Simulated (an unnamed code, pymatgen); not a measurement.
# Which functional gets the lattice constants of Fe right?

Iron (Fe) in the cubic space group Im3̄m, with a = 2.865 Å, as measured (doi:10.1007/s002690050178). The cell and the atoms were relaxed at zero pressure with eight functionals in the unnamed code.

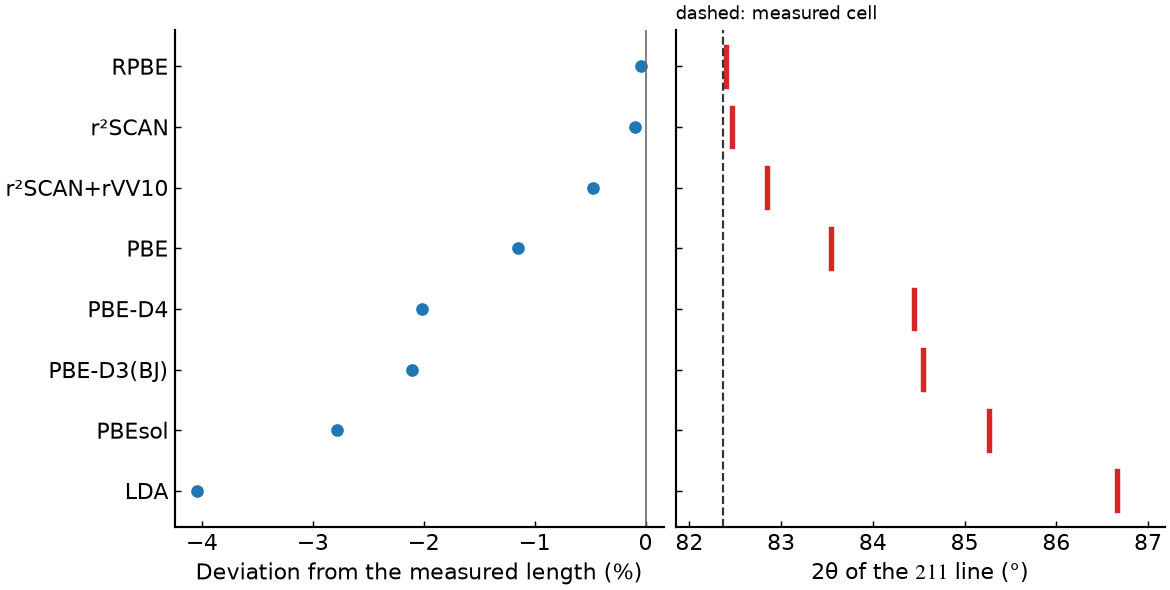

The volume deviates by −11.6 % with LDA, the smallest cell, to −0.1 % with RPBE, the largest. LDA, PBEsol and PBE follow in their usual order: LDA binds most strongly, PBE least. The dispersion correction in PBE-D3(BJ) makes the cell's volume 2.9 % smaller than with PBE alone. All calculations end in a ferromagnetic state. In a powder pattern that matters: with Cu Kα₁ radiation (1.5406 Å) the (211) line stands at 82.37° for the measured cell and between 82.40° and 86.66° for the computed ones, a smaller cell giving the larger angle. The computed cells leave out thermal expansion and zero-point motion, which usually make a real cell slightly larger; it was measured at 298 K.

| functional | a (Å) | volume (%) |
| --- | --- | --- |
| measured | 2.865 |  |
| LDA | 2.750 | −11.6 |
| PBEsol | 2.786 | −8.1 |
| PBE-D3(BJ) | 2.805 | −6.2 |
| PBE-D4 | 2.808 | −5.9 |
| PBE | 2.832 | −3.4 |
| r²SCAN+rVV10 | 2.852 | −1.4 |
| r²SCAN | 2.863 | −0.3 |
| RPBE | 2.864 | −0.1 |

What the underlying runs cost (Fe), all on 3 threads of Intel Xeon at 2.80GHz (Skylake/Cascade Lake), shared host:

| program | run | level | atoms | k-mesh | cutoff | wall time |
| --- | --- | --- | --- | --- | --- | --- |
| pymatgen | X-ray powder pattern | – | – | – | – | 2.9 s |
| unnamed code | cell relaxation | PBE, spin-polarised | 1 | 16×16×16 | 420 eV | 24 s |
| unnamed code | cell relaxation | LDA, spin-polarised | 1 | 16×16×16 | 420 eV | 31 s |
| unnamed code | cell relaxation | PBEsol, spin-polarised | 1 | 16×16×16 | 420 eV | 26 s |
| unnamed code | cell relaxation | PBE-D3(BJ), spin-polarised | 1 | 16×16×16 | 420 eV | 44 s |
| unnamed code | cell relaxation | PBE-D4, spin-polarised | 1 | 16×16×16 | 420 eV | 35 s |
| unnamed code | cell relaxation | RPBE, spin-polarised | 1 | 16×16×16 | 420 eV | 14 s |
| unnamed code | cell relaxation | r2SCAN, spin-polarised | 1 | 16×16×16 | 500 eV | 26 s |
| unnamed code | cell relaxation | r2SCAN+rVV10, spin-polarised | 1 | 16×16×16 | 500 eV | 31 s |
